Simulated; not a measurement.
**NHS (singlet): trial inputs and their diagnosis at distance N1–S2 = 2.457 Å**

2 inputs are run for NHS (singlet) as typed; the log has to tell whether the result can be used and what must change.

Method: the settings change from run to run; program: unnamed code, Gaussian basis.

**1. What is computed**

The geometry derives from a PBE0/def2-TZVP stationary point (not a proven minimum). One bond is set to the value named and the two fragments are kept rigid.

3 atoms, charge 0, spin multiplicity 1.

Atoms are counted from 1 here; the program's logs count them from 0.

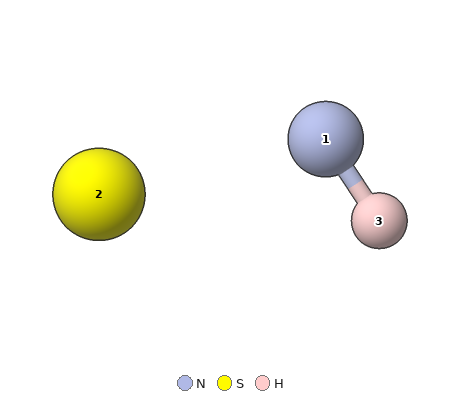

The structure; nitrogen light blue, sulfur yellow, hydrogen pink; atoms are numbered from 1 in the order of the file.

**2. Attempt 1**

Contents of in.yaml:

```yaml
crystal:
  periodic: [false, false, false]
  atoms:
    - {symbol: N, position_ang: [0.000000, -0.190071, 1.655268]}
    - {symbol: S, position_ang: [0.000000, 0.059817, -0.788991]}
    - {symbol: H, position_ang: [0.000000, 0.738378, 2.097508]}
basis:
  gaussian: {orbitals: STO-3G, point_charges: [{charge: 0.50, position_ang: [3.315, 0.616, -0.843]}]}
correlation: {method: sc_nevpt2, electrons: outside_noble_gas, active_space: {window: {electrons: 2, orbitals: 2}}}
magnetization: {spin_polarized: true, initial_magnetization: 0}
```

Run with:

```console
$ dft run in.yaml --threads 1 --pin off --events-out ev --progress --plain --max-ram 2393MiB
```

What it wrote:

```text
Error: invalid value for `correlation.active_space`: it starts from restricted Hartree–Fock orbitals; set hamiltonian.xc: hf without magnetization.spin_polarized
```

It took 0.03 s on 1 thread of Arm Neoverse V2, shared host.

**Diagnosis.** The run was refused. An active space is asked on unrestricted orbitals. Cure: drop spin_polarized: true.

**3. Attempt 2**

Contents of in.yaml:

```yaml
crystal:
  periodic: [false, false, false]
  atoms:
    - {symbol: N, position_ang: [0.000000, -0.190071, 1.655268]}
    - {symbol: S, position_ang: [0.000000, 0.059817, -0.788991]}
    - {symbol: H, position_ang: [0.000000, 0.738378, 2.097508]}
basis:
  gaussian: {orbitals: cc-pVDZ}
correlation: {active_space: {ras: {orbitals: [6, 0, 25], electrons: 32, max_holes: 2, max_particles: 2}, fixed_orbitals: true}}
scf: {lower_state_search: light}
output: {forces: true}
```

The command is unchanged.

What it wrote:

```text
Functional definition: HF
  name "HF"
  cite "Fock, Z. Phys. 61, 126 (1930) doi:10.1007/BF01340294"
  parent pbe
  exchange = exact_x
  correlation = 0
375 factors; integrals over basis functions are off by at most 1.3e-3 eV
mean field evaluation 1: about -12305.7102 eV, gradient 1.0e1 eV
mean field evaluation 2: about -12305.7115 eV, gradient 1.0e1 eV
mean field evaluation 4: about -12305.9947 eV, gradient 1.0e1 eV
mean field evaluation 8: about -12306.0599 eV, gradient 2.4e-1 eV
mean field evaluation 16: about -12307.9819 eV, gradient 1.2e-2 eV
mean field evaluation 32: about -12307.2715 eV, gradient 2.4e-4 eV
mean field evaluation 64: about -12307.9714 eV, gradient 7.1e-1 eV
mean field evaluation 96: about -12302.8361 eV, gradient 1.1e1 eV
mean field evaluation 128: about -12306.0577 eV, gradient 1.1e-2 eV
mean field -12307.98193759 eV, -452.3099935565 hartree, gradient 4.7e-6 eV, S^2 0.000000; 11 other end points of the search recorded, 0 dependent functions left out
reference -12307.98193759 eV, -452.3099935565 hartree; 12, 12 occupied and 25, 25 virtual orbitals, 375 factors
Error: 32 electrons in 31 orbitals form no window around the highest filled level of the reference
```

Run time: 0.6 s. Hardware: 1 thread of Arm Neoverse V2, shared host.

**Diagnosis.** The run stopped with an error. The electron count of the restricted space is wrong. To mend it, count the correlated electrons again.

**4. How the runs ended**

```tsv
attempt	level	ended	cause	time
1	NEVPT2(2,2)/STO-3G	refused	an active space is asked on unrestricted orbitals	0.03 s
2	CISD/cc-pVDZ	stopped by an error	the electron count of the restricted space is wrong	0.6 s
```

1 refused, 1 stopped by an error.
